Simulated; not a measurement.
**Sr_i (8-fold void) in SrCl2 (Fm-3m), charge 0**

Aim: the structure, spin and electronic states of Sr_i (8-fold void) in SrCl2 (Fm-3m) with charge 0. The model is a cell of 54 host atoms with 1 Sr put in.

Method: plane-wave PAW DFT, PBEsol; relaxation and single points of a defect supercell.

**1. Set-up**

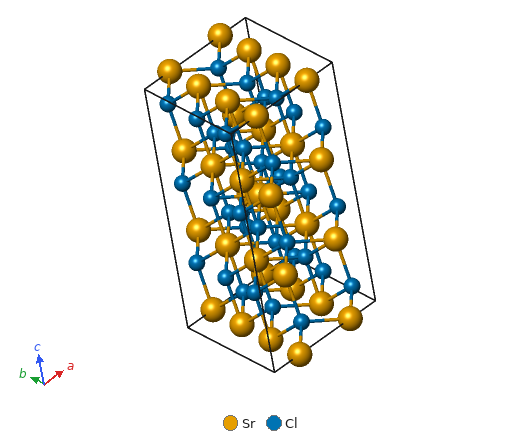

Start, viewed slightly off an axis; strontium orange, chlorine blue. Some periodic images of atoms are drawn too.

The cell holds 55 atoms: 19 Sr and 36 Cl. Cell: a = 9.769 Å, b = 14.653 Å, c = 14.653 Å, α = 60.0°, β = 60.0°, γ = 60.0°. It derives from SrCl2 (space group Fm-3m). Nearest the centre at fractional (0.250, 0.833, 0.167): Sr55 at 0.00 Å, Cl11 at 2.99 Å, Cl24 at 2.99 Å, Cl20 at 2.99 Å, Cl48 at 2.99 Å, Cl21 at 2.99 Å, Cl47 at 2.99 Å, Cl3 at 2.99 Å.

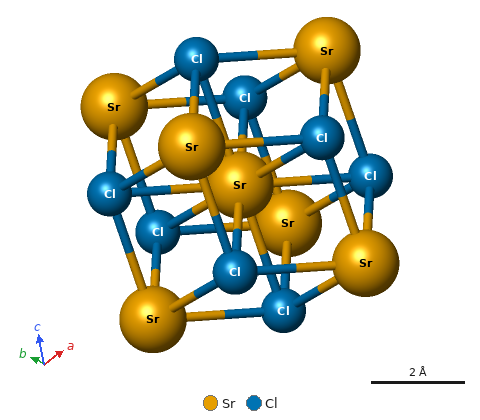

The atoms within 5 Å of the centre.

Screening for the image-charge correction: ε∞ = 3.02, ε0 = 7.80, from a response run on this crystal (DFPT, PBEsol) at that run's own cell.

The cell's shortest repeat is 9.8 Å.

**2. Relaxation, PBEsol**

Random displacements of about 0.05 Å break the site symmetry at the start, so that the relaxation can reach a distorted minimum if there is one. Forces are taken at one point at (¼, ¼, ¼).

q0.relax/input.yaml reads:

```yaml
crystal:
  lattice:
    - [0.0, 6.90765922, 6.90765922]
    - [10.36148883, 0.0, 10.36148883]
    - [10.36148883, 10.36148883, 0.0]
  atoms:
    - { symbol: Sr, position: [0.0, 0.0, 0.0] }
    - { symbol: Cl, position: [0.375, 0.25, 0.25] }
    - { symbol: Cl, position: [0.125, 0.08333333, 0.08333333] }
    - { symbol: Sr, position: [0.0, 0.0, 0.33333333] }
    - { symbol: Cl, position: [0.375, 0.25, 0.58333333] }
    - { symbol: Cl, position: [0.125, 0.08333333, 0.41666667] }
    - { symbol: Sr, position: [0.0, 0.0, 0.66666667] }
    - { symbol: Cl, position: [0.375, 0.25, 0.91666667] }
    - { symbol: Cl, position: [0.125, 0.08333333, 0.75] }
    - { symbol: Sr, position: [0.0, 0.33333333, 0.0] }
    - { symbol: Cl, position: [0.375, 0.58333333, 0.25] }
    - { symbol: Cl, position: [0.125, 0.41666667, 0.08333333] }
    - { symbol: Sr, position: [0.0, 0.33333333, 0.33333333] }
    - { symbol: Cl, position: [0.375, 0.58333333, 0.58333333] }
    - { symbol: Cl, position: [0.125, 0.41666667, 0.41666667] }
    - { symbol: Sr, position: [0.0, 0.33333333, 0.66666667] }
    - { symbol: Cl, position: [0.375, 0.58333333, 0.91666667] }
    - { symbol: Cl, position: [0.125, 0.41666667, 0.75] }
    - { symbol: Sr, position: [0.0, 0.66666667, 0.0] }
    - { symbol: Cl, position: [0.375, 0.91666667, 0.25] }
    - { symbol: Cl, position: [0.125, 0.75, 0.08333333] }
    - { symbol: Sr, position: [0.0, 0.66666667, 0.33333333] }
    - { symbol: Cl, position: [0.375, 0.91666667, 0.58333333] }
    - { symbol: Cl, position: [0.125, 0.75, 0.41666667] }
    - { symbol: Sr, position: [0.0, 0.66666667, 0.66666667] }
    - { symbol: Cl, position: [0.375, 0.91666667, 0.91666667] }
    - { symbol: Cl, position: [0.125, 0.75, 0.75] }
    - { symbol: Sr, position: [0.5, 0.0, 0.0] }
    - { symbol: Cl, position: [0.875, 0.25, 0.25] }
    - { symbol: Cl, position: [0.625, 0.08333333, 0.08333333] }
    - { symbol: Sr, position: [0.5, 0.0, 0.33333333] }
    - { symbol: Cl, position: [0.875, 0.25, 0.58333333] }
    - { symbol: Cl, position: [0.625, 0.08333333, 0.41666667] }
    - { symbol: Sr, position: [0.5, 0.0, 0.66666667] }
    - { symbol: Cl, position: [0.875, 0.25, 0.91666667] }
    - { symbol: Cl, position: [0.625, 0.08333333, 0.75] }
    - { symbol: Sr, position: [0.5, 0.33333333, 0.0] }
    - { symbol: Cl, position: [0.875, 0.58333333, 0.25] }
    - { symbol: Cl, position: [0.625, 0.41666667, 0.08333333] }
    - { symbol: Sr, position: [0.5, 0.33333333, 0.33333333] }
    - { symbol: Cl, position: [0.875, 0.58333333, 0.58333333] }
    - { symbol: Cl, position: [0.625, 0.41666667, 0.41666667] }
    - { symbol: Sr, position: [0.5, 0.33333333, 0.66666667] }
    - { symbol: Cl, position: [0.875, 0.58333333, 0.91666667] }
    - { symbol: Cl, position: [0.625, 0.41666667, 0.75] }
    - { symbol: Sr, position: [0.5, 0.66666667, 0.0] }
    - { symbol: Cl, position: [0.875, 0.91666667, 0.25] }
    - { symbol: Cl, position: [0.625, 0.75, 0.08333333] }
    - { symbol: Sr, position: [0.5, 0.66666667, 0.33333333] }
    - { symbol: Cl, position: [0.875, 0.91666667, 0.58333333] }
    - { symbol: Cl, position: [0.625, 0.75, 0.41666667] }
    - { symbol: Sr, position: [0.5, 0.66666667, 0.66666667] }
    - { symbol: Cl, position: [0.875, 0.91666667, 0.91666667] }
    - { symbol: Cl, position: [0.625, 0.75, 0.75] }
    - { symbol: Sr, position: [0.25, 0.833333, 0.166667] }
  host:
    repeats: [2, 3, 3]
    atoms:
      - { symbol: Sr, position: [0.0, 0.0, 0.0] }
      - { symbol: Cl, position: [0.75, 0.75, 0.75] }
      - { symbol: Cl, position: [0.25, 0.25, 0.25] }
basis:
  ecutwfc: 420
  xc_grid: 2
hamiltonian:
  xc: pbesol
kpoints:
  mp_grid: { grid: [1, 1, 1], shift: [0.25, 0.25, 0.25] }
scf:
  occupations: { method: fixed }
  max_iter: 60
output:
  forces: true
  charged_corrections:
    epsilon: 3.02
    static_epsilon: 7.8
    defect_position: [0.25, 0.833333, 0.166667]
relax:
  f_tol: 0.02
  max_steps: 80
  random_displacement: { amplitude: 0.05, seed: 1977 }
checkpoint:
  write: "../q0.relax.run"
  compress: false
  write_wavefunctions: true
  write_every: 100000
```

The run is started by

```bash
$ dft run input.yaml --threads 4 --pin off --max-ram 14131MiB --backend cpu --events-out ev --progress --plain --runs-dir out
```

Numbers of over 12 decimals in the logs are rounded to 6 here.

The log of the run:

```text
[... repeated set-up lines and file paths are left out, and long positions are rounded to six places ...]
Engine: dft, aarch64-unknown-linux-gnu
Pseudopotentials: kind: paw
Pseudopotential: Sr, paw, valence charge 10, recommended cutoff 420 eV (normal), Sr.paw
Pseudopotential: Cl, paw, valence charge 7, recommended cutoff 420 eV (normal), Cl.paw
Functional definition: PBEsol
  exchange = pbesol_x
  correlation = pbesol_c
Crystal: 55 atoms, lattice volume = 1483.219 Å³
Basis set: ecut = 420 eV, 29085 PW (Γ), exchange–correlation on 144×200×200 points (8 copies of the dense FFT grid, shifted against one another)
Bands: 276, of which v1, the nominal top of the filled ones, is band 221 counted from 1 (220 counted from 0)
Symmetry: 1 space group operations
k-points: 1
Non-local potential: Sr, projectors of the file, l = 0: 3, l = 1: 2, l = 2: 2
Non-local potential: Cl, projectors of the file, l = 0: 2, l = 1: 2, l = 2: 2
PAW form: soft (Blöchl's): semilocal exchange-correlation on the pseudo side does not see the compensation charge
PAW frozen core: Sr, regenerated for the run's functional, and the local potential with it (the file was generated under x = pbe(κ = 0.804, μ = 0.219515), c = pbe(β = 0.066725))
PAW frozen core: Cl, regenerated for the run's functional, and the local potential with it (the file was generated under x = pbe(κ = 0.804, μ = 0.219515), c = pbe(β = 0.066725))
PAW one-centre angular grid: Sr, 110 points (default); XC on 64 Gauss nodes
PAW one-centre angular grid: Cl, 110 points (default); XC on 64 Gauss nodes
Initial density: superposition of atomic densities (neutral atoms: chi_scale 0, normalization atom), corrected by the library's trained network
Initial wavefunctions: pseudopotential atomic-orbital guess
Functional: x = pbesol(κ = 0.804, μ = 0.123457), c = pbesol(β = 0.046)
SCF iter   1: F=—  HF=-104674.570385 eV  |F-HF|=—  |Δ(HF+E_count)|=         —  Δρ=8.31e-3  dr2=4.20e0  ethr=1.77e-3  ⟨swp⟩=7.0  Hψ=1151  notcnv=0  defer=52
preconditioner: auto → Resta (q_TF=auto, 2.230 Å⁻¹)  ε∞=2.9  [insulator: Δε(μ)=0.019 eV  Ē_g=14.078 eV  n_scr=280 (ndim 8)  ℏωp=19.4 eV  f_vac=0.077  ε∞_Penn≈2.9]
SCF iter   2: F=—  HF=-104673.875887 eV  |F-HF|=—  |Δ(HF+E_count)|=   6.94e-1  Δρ=6.74e-3  dr2=1.41e0  ethr=9.50e-4  ⟨swp⟩=6.0  Hψ=425  notcnv=0  defer=53
SCF iter   3: F=—  HF=-104673.665007 eV  |F-HF|=—  |Δ(HF+E_count)|=   2.11e-1  Δρ=4.69e-3  dr2=7.65e-1  ethr=3.20e-4  ⟨swp⟩=4.0  Hψ=503  notcnv=0  defer=53
SCF iter   4: F=—  HF=-104673.653424 eV  |F-HF|=—  |Δ(HF+E_count)|=   1.16e-2  Δρ=4.59e-3  dr2=6.38e-1  ethr=1.73e-4  ⟨swp⟩=5.0  Hψ=236  notcnv=0  defer=53
SCF iter   5: F=—  HF=-104673.611446 eV  |F-HF|=—  |Δ(HF+E_count)|=   4.20e-2  Δρ=3.91e-3  dr2=4.93e-1  ethr=1.44e-4  ⟨swp⟩=3.0  Hψ=232  notcnv=0  defer=53
SCF iter   6: F=—  HF=-104673.621097 eV  |F-HF|=—  |Δ(HF+E_count)|=   9.65e-3  Δρ=4.13e-3  dr2=5.65e-1  ethr=1.12e-4  ⟨swp⟩=1.0  Hψ=229  notcnv=0  defer=53
SCF iter   7: F=—  HF=-104673.601879 eV  |F-HF|=—  |Δ(HF+E_count)|=   1.92e-2  Δρ=3.85e-3  dr2=4.66e-1  ethr=1.12e-4  ⟨swp⟩=1.0  Hψ=229  notcnv=0  defer=53
SCF iter   8: F=—  HF=-104673.606692 eV  |F-HF|=—  |Δ(HF+E_count)|=   4.81e-3  Δρ=3.63e-3  dr2=4.18e-1  ethr=1.06e-4  ⟨swp⟩=1.0  Hψ=229  notcnv=0  defer=53
SCF iter   9: F=—  HF=-104673.603971 eV  |F-HF|=—  |Δ(HF+E_count)|=   2.72e-3  Δρ=3.69e-3  dr2=4.30e-1  ethr=9.45e-5  ⟨swp⟩=1.0  Hψ=229  notcnv=0  defer=53
SCF iter  10: F=—  HF=-104673.611469 eV  |F-HF|=—  |Δ(HF+E_count)|=   7.50e-3  Δρ=3.91e-3  dr2=4.87e-1  ethr=9.45e-5  ⟨swp⟩=1.0  Hψ=229  notcnv=0  defer=53
SCF iter  11: F=—  HF=-104673.601318 eV  |F-HF|=—  |Δ(HF+E_count)|=   1.02e-2  Δρ=3.74e-3  dr2=4.42e-1  ethr=9.45e-5  ⟨swp⟩=1.0  Hψ=229  notcnv=0  defer=53
SCF iter  12: F=—  HF=-104673.603779 eV  |F-HF|=—  |Δ(HF+E_count)|=   2.46e-3  Δρ=3.88e-3  dr2=4.84e-1  ethr=9.45e-5  ⟨swp⟩=1.0  Hψ=295  notcnv=0  defer=53
SCF iter  13: F=—  HF=-104673.599723 eV  |F-HF|=—  |Δ(HF+E_count)|=   4.06e-3  Δρ=3.42e-3  dr2=3.70e-1  ethr=9.45e-5  ⟨swp⟩=1.0  Hψ=229  notcnv=0  defer=53
SCF iter  14: F=—  HF=-104673.600351 eV  |F-HF|=—  |Δ(HF+E_count)|=   6.29e-4  Δρ=3.53e-3  dr2=3.98e-1  ethr=8.38e-5  ⟨swp⟩=1.0  Hψ=229  notcnv=0  defer=53
SCF iter  15: F=—  HF=-104673.600013 eV  |F-HF|=—  |Δ(HF+E_count)|=   3.38e-4  Δρ=3.54e-3  dr2=3.99e-1  ethr=8.38e-5  ⟨swp⟩=1.0  Hψ=229  notcnv=0  defer=52
SCF iter  16: F=—  HF=-104673.598468 eV  |F-HF|=—  |Δ(HF+E_count)|=   1.54e-3  Δρ=7.26e-4  dr2=1.63e-2  ethr=8.38e-5  ⟨swp⟩=1.0  Hψ=229  notcnv=0  defer=52
SCF iter  17: F=—  HF=-104673.598629 eV  |F-HF|=—  |Δ(HF+E_count)|=   1.61e-4  Δρ=1.90e-3  dr2=1.16e-1  ethr=3.70e-6  ⟨swp⟩=1.0  Hψ=229  notcnv=0  defer=53
SCF iter  18: F=—  HF=-104673.598892 eV  |F-HF|=—  |Δ(HF+E_count)|=   2.63e-4  Δρ=2.65e-3  dr2=2.24e-1  ethr=3.70e-6  ⟨swp⟩=1.0  Hψ=229  notcnv=0  defer=53
SCF iter  19: F=—  HF=-104673.598535 eV  |F-HF|=—  |Δ(HF+E_count)|=   3.58e-4  Δρ=9.97e-4  dr2=3.17e-2  ethr=3.70e-6  ⟨swp⟩=1.0  Hψ=229  notcnv=0  defer=53
SCF iter  20: F=—  HF=-104673.598705 eV  |F-HF|=—  |Δ(HF+E_count)|=   1.70e-4  Δρ=2.16e-3  dr2=1.48e-1  ethr=3.70e-6  ⟨swp⟩=1.0  Hψ=229  notcnv=0  defer=53  recentre
SCF iter  21: F=—  HF=-104673.598502 eV  |F-HF|=—  |Δ(HF+E_count)|=   2.03e-4  Δρ=5.21e-4  dr2=8.34e-3  ethr=3.70e-6  ⟨swp⟩=1.0  Hψ=229  notcnv=0  defer=53
SCF iter  22: F=—  HF=-104673.598782 eV  |F-HF|=—  |Δ(HF+E_count)|=   2.80e-4  Δρ=4.25e-4  dr2=5.80e-3  ethr=1.89e-6  ⟨swp⟩=1.0  Hψ=276  notcnv=0  defer=53
SCF iter  23: F=—  HF=-104673.598779 eV  |F-HF|=—  |Δ(HF+E_count)|=   2.44e-6  Δρ=7.45e-5  dr2=1.77e-4  ethr=1.31e-6  ⟨swp⟩=1.0  Hψ=229  notcnv=0  defer=53
SCF iter  24: F=—  HF=-104673.598781 eV  |F-HF|=—  |Δ(HF+E_count)|=   1.56e-6  Δρ=2.47e-5  dr2=1.94e-5  ethr=4.01e-8  ⟨swp⟩=3.0  Hψ=231  notcnv=0  defer=53
SCF iter  25: F=—  HF=-104673.598782 eV  |F-HF|=—  |Δ(HF+E_count)|=   1.37e-6  Δρ=1.81e-4  dr2=1.03e-3  ethr=4.40e-9  ⟨swp⟩=3.0  Hψ=231  notcnv=0  defer=53  recentre
SCF iter  26: F=—  HF=-104673.598781 eV  |F-HF|=—  |Δ(HF+E_count)|=   7.96e-7  Δρ=1.12e-4  dr2=3.97e-4  ethr=4.40e-9  ⟨swp⟩=2.0  Hψ=230  notcnv=0  defer=53
SCF iter  27: F=-104673.598779 eV  HF=-104673.598781 eV  |F-HF|=2.40e-6  |Δ(HF+E_count)|=   4.57e-7  Δρ=1.14e-5  dr2=4.07e-6  ethr=2.26e-9  ⟨swp⟩=3.0  Hψ=511  notcnv=0
SCF 1 converged in 27 iterations: F = -104673.598779 eV  dr2 = 4.07e-6
  greatest PAW one-centre occupation: 0.986 electrons in one spin orbital (limit 2), on the Sr atom at site 36 (counted from 0), in its partial waves of l = 0
relax step   1: F+E_penalty+E_count = -104673.59877858 eV  Δ(F+E_penalty+E_count) = +0.000e0 eV  max|allowed force component| = 1.193e0 eV/Å  Δτ_max = 0.0000 Å  (27 SCF iters, dr2 threshold 1.00e-5 eV, accepted)
[... the SCF cycles and remarks between the steps are left out from here to the last step ...]
relax step   2: F+E_penalty+E_count = -104674.34829410 eV  Δ(F+E_penalty+E_count) = -7.495e-1 eV  max|allowed force component| = 1.790e-1 eV/Å  Δτ_max = 0.1985 Å  (23 SCF iters, dr2 threshold 8.90e-5 eV, accepted)
relax step   3: F+E_penalty+E_count = -104674.40570300 eV  Δ(F+E_penalty+E_count) = -5.741e-2 eV  max|allowed force component| = 6.612e-2 eV/Å  Δτ_max = 0.0722 Å  (13 SCF iters, dr2 threshold 2.00e-6 eV, accepted)
relax step   4: F+E_penalty+E_count = -104674.41238661 eV  Δ(F+E_penalty+E_count) = -6.684e-3 eV  max|allowed force component| = 1.774e-2 eV/Å  Δτ_max = 0.0202 Å  (16 SCF iters, accepted)
SCF iter   1: F=—  HF=-104674.412704 eV  |F-HF|=—  |Δ(HF+E_count)|=         —  Δρ=3.06e-4  dr2=3.12e-3  ethr=2.06e-6  ⟨swp⟩=5.0  Hψ=491  notcnv=0  defer=53
SCF iter   2: F=—  HF=-104674.416756 eV  |F-HF|=—  |Δ(HF+E_count)|=   4.05e-3  Δρ=2.58e-3  dr2=2.34e-1  ethr=7.06e-7  ⟨swp⟩=2.0  Hψ=498  notcnv=0  defer=53  recentre
SCF iter   3: F=—  HF=-104674.412600 eV  |F-HF|=—  |Δ(HF+E_count)|=   4.16e-3  Δρ=1.03e-4  dr2=2.82e-4  ethr=7.06e-7  ⟨swp⟩=2.0  Hψ=432  notcnv=0  defer=53
SCF iter   4: F=—  HF=-104674.412592 eV  |F-HF|=—  |Δ(HF+E_count)|=   8.68e-6  Δρ=3.76e-4  dr2=4.88e-3  ethr=6.39e-8  ⟨swp⟩=3.0  Hψ=432  notcnv=0  defer=47
SCF iter   5: F=—  HF=-104674.412589 eV  |F-HF|=—  |Δ(HF+E_count)|=   2.18e-6  Δρ=2.12e-4  dr2=1.53e-3  ethr=6.39e-8  ⟨swp⟩=2.0  Hψ=230  notcnv=0  defer=47
SCF iter   6: F=—  HF=-104674.412564 eV  |F-HF|=—  |Δ(HF+E_count)|=   2.51e-5  Δρ=1.00e-4  dr2=3.43e-4  ethr=6.39e-8  ⟨swp⟩=2.0  Hψ=230  notcnv=0  defer=47
SCF iter   7: F=—  HF=-104674.412530 eV  |F-HF|=—  |Δ(HF+E_count)|=   3.41e-5  Δρ=2.10e-5  dr2=1.45e-5  ethr=6.39e-8  ⟨swp⟩=1.0  Hψ=229  notcnv=0  defer=47
SCF iter   8: F=—  HF=-104674.412875 eV  |F-HF|=—  |Δ(HF+E_count)|=   3.45e-4  Δρ=5.04e-6  dr2=7.53e-7  ethr=3.28e-9  ⟨swp⟩=2.0  Hψ=230  notcnv=0  defer=47
SCF iter   9: F=—  HF=-104674.412875 eV  |F-HF|=—  |Δ(HF+E_count)|=   5.57e-8  Δρ=4.52e-6  dr2=7.08e-7  ethr=1.70e-10  ⟨swp⟩=2.0  Hψ=230  notcnv=0  defer=47
SCF iter  10: F=—  HF=-104674.412875 eV  |F-HF|=—  |Δ(HF+E_count)|=   1.39e-8  Δρ=1.85e-6  dr2=1.18e-7  ethr=1.60e-10  ⟨swp⟩=2.0  Hψ=230  notcnv=0  defer=47
SCF iter  11: F=-104674.412875 eV  HF=-104674.412875 eV  |F-HF|=1.40e-8  |Δ(HF+E_count)|=   2.78e-9  Δρ=8.94e-7  dr2=2.78e-8  ethr=2.26e-11  ⟨swp⟩=5.0  Hψ=706  notcnv=0
SCF 5 converged in 11 iterations: F = -104674.412875 eV  dr2 = 2.78e-8
relax step   5: F+E_penalty+E_count = -104674.41287532 eV  Δ(F+E_penalty+E_count) = -4.887e-4 eV  max|allowed force component| = 4.453e-3 eV/Å  Δτ_max = 0.0055 Å  (11 SCF iters, accepted)
NSCF: frozen V_eff on 1 k-points
the band table was solved once a step of the walk had ended and its energy, with any forces and stress, was formed, with the checks that follow a solve (1423 applications of the Hamiltonian). They found nothing against the state; [...]
SCF converged after 11 iterations
Free energy (F): -104674.412875 eV
Harris-Foulkes:  -104674.412875 eV  (|F-HF|=1.40e-8)
Internal energy: -104674.412875 eV  (E = F + TS)
E sigma→0 (E₀):  -104674.412875 eV
Fermi energy:    8.608733 eV
--- Per-component energies (eV) ---
  E_band       = -2548.790304
  E_kinetic    = 10483.597194
  E_local      = -21588.394888  (includes V_loc(G=0)·N_el)
  E_nonlocal   = 4901.165562
  E_hartree    = 5910.908528
  E_xc         = -7100.855550
  E_vxc        = -7470.953252  (∫ρ·V_xc dr)
  E_paw        = -73352.129937  (= ΣΔE_a)
  E_vpaw       = -696.025428  (= ΣTr[D̂ρ^β])
  E_aug_tail   = 0.003359  (compensation charges beyond the density's cutoff)
  E_ewald      = -23934.083299
  E_core_change = 5.376157  (= ΣΔE_core)
  E_smearing   = -0.000000  (= −TS)
  E_closure    = 0.000000  (closes the sum)
  Σ components = -104674.412875   (vs F -104674.412875, Δ=0.00e0)
--- Forces (eV/Å), atoms counted from 1 ---
  atom   1  Sr    -0.00029622    -0.00061687     0.00000237
  atom   2  Cl     0.00100735    -0.00031384     0.00006012
  atom   3  Cl     0.00151573    -0.00033191     0.00129919
  [... 7 atoms left out ...]
  atom  11  Cl    -0.00041941     0.00126873    -0.00034097
  [... 8 atoms left out ...]
  atom  20  Cl    -0.00122269     0.00024352    -0.00004575
  atom  21  Cl    -0.00096883     0.00155027    -0.00019682
  [... 2 atoms left out ...]
  atom  24  Cl     0.00033519     0.00069666     0.00002356
  [... 1 atom left out ...]
  atom  26  Cl    -0.00013974     0.00010407     0.00120842
  [... 20 atoms left out ...]
  atom  47  Cl    -0.00029649     0.00017666    -0.00112592
  atom  48  Cl     0.00058233     0.00157049     0.00035783
  atom  49  Sr     0.00053784     0.00001689     0.00063018
  [... 5 atoms left out ...]
  atom  55  Sr    -0.00060572    -0.00445312     0.00040725
  max |Σ_I F_I| component: 1.19e-6 eV/Å
--- Band table (eV) ---
  k-point 0: bands = ["-29.1014", "-29.1012", "-29.0717", "-29.0714", [... 268 left out ...] "10.9112", "10.9515", "11.0239", "11.0245"]
--- Relaxed structure (5 steps of the walk, 5 accepted, 0 SCFs on fresh bases) ---
  F+E_penalty+E_count = -104674.41287532 eV   max|allowed force component| = 4.453e-3 eV/Å
  atoms:
    - { symbol: Sr, position: [-0.011201, 0.008252, -0.008552] }
    - { symbol: Cl, position: [0.375963, 0.249963, 0.249577] }
    - { symbol: Cl, position: [0.127672, 0.078459, 0.084226] }
    [... 7 atoms left out ...]
    - { symbol: Cl, position: [0.373023, 0.588271, 0.247579] }
    [... 8 atoms left out ...]
    - { symbol: Cl, position: [0.372672, 0.914921, 0.248050] }
    - { symbol: Cl, position: [0.127589, 0.751600, 0.084663] }
    [... 2 atoms left out ...]
    - { symbol: Cl, position: [0.127354, 0.751921, 0.411278] }
    [... 1 atom left out ...]
    - { symbol: Cl, position: [0.372751, 0.915247, 0.921072] }
    [... 20 atoms left out ...]
    - { symbol: Cl, position: [0.882671, 0.914958, 0.248295] }
    - { symbol: Cl, position: [0.617732, 0.751278, 0.084611] }
    - { symbol: Sr, position: [0.510389, 0.658880, 0.340264] }
    [... 5 atoms left out ...]
    - { symbol: Sr, position: [0.250233, 0.833796, 0.165772] }
```

The job ended after 1.9 min (4 threads of Arm Neoverse V2, shared host; peak memory 2.4 GiB).

Relaxation path:

| step | energy less that of the first step (eV) | largest force component (eV/Å) |
| --- | --- | --- |
| 1 | 0.0000 | 1.1931 |
| 2 | -0.7495 | 0.1790 |
| 3 | -0.8069 | 0.0661 |
| 4 | -0.8136 | 0.0177 |
| 5 | -0.8141 | 0.0045 |

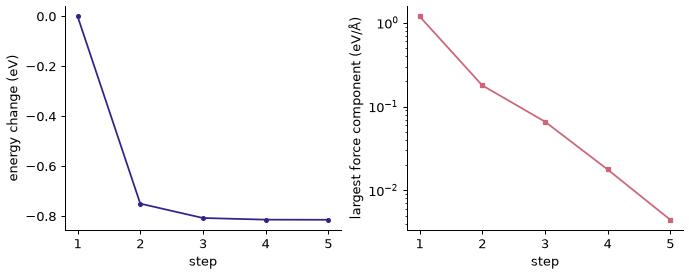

Energy and largest force along the relaxation.

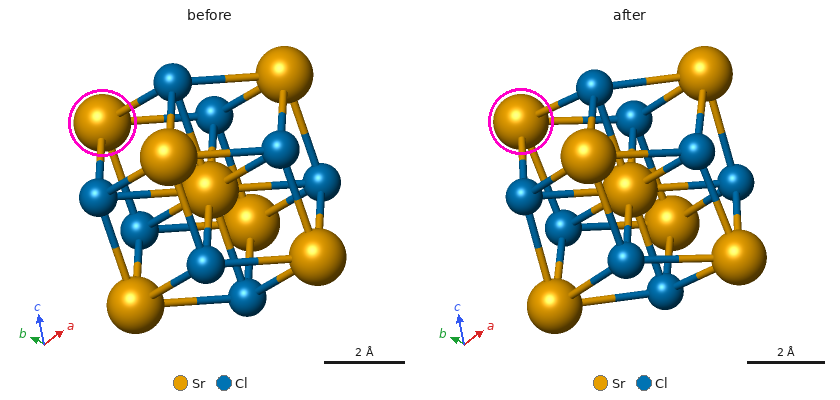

Before and after: the atoms that start within 5 Å of the centre. Sr4, which moves most, is ringed if it is among them.

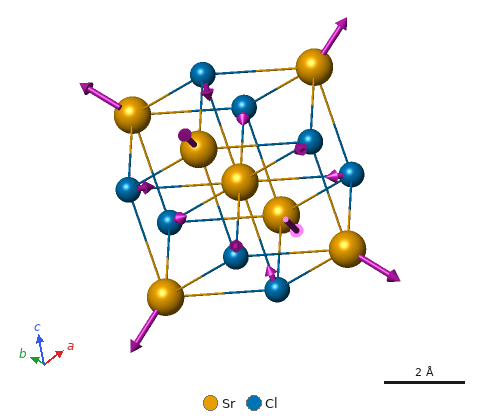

Displacements in the relaxation from the typed sites near the centre, exaggerated, the mean shift taken out; the longest in the cell stands for 0.17 Å.

The atoms that moved most (Å, from the sites as typed, ahead of the random displacement, the mean shift of all atoms taken out):

| atom | dx | dy | dz | length |
| --- | --- | --- | --- | --- |
| Sr4 | 0.168 | -0.002 | -0.001 | 0.168 |
| Sr46 | -0.167 | 0.002 | 0.003 | 0.167 |
| Sr28 | -0.002 | -0.009 | 0.165 | 0.165 |
| Sr1 | 0.002 | -0.165 | 0.009 | 0.165 |
| Sr22 | 0.004 | 0.008 | -0.145 | 0.145 |
| Sr49 | -0.004 | 0.145 | -0.008 | 0.145 |
| Cl11 | 0.031 | -0.038 | 0.038 | 0.062 |
| Cl24 | -0.031 | -0.038 | 0.037 | 0.062 |

The largest force component ends at 0.0045 eV/Å, within the tolerance of 0.02 eV/Å. The energy fell by 0.81 eV, counted from the randomly displaced start.

Neighbours of Sr55 at the end:

| atom | distance (Å) |
| --- | --- |
| Cl3 | 2.927 |
| Cl26 | 2.928 |
| Cl48 | 2.931 |
| Cl20 | 2.932 |
| Cl47 | 2.932 |
| Cl21 | 2.932 |
| Cl24 | 2.937 |
| Cl11 | 2.938 |

(Part 1 of 2 ends here.)

[Logs are printed without paths, hosts, clocks, repeated set-up lines and the standing remarks that a program may print on its own settings, such as how far it seeks lower states.]

[Hosts, paths, dates, database ids (printed as entryN), source tags and the programs' standing remarks are cut or masked in the printed files.]

[A defect's name tells the site on which it was built; relaxed atoms can leave that site.]

[For some hosts the program warned that the k-mesh of the response run may be too coarse for force constants and the static dielectric constant; such warnings are not shown here.]
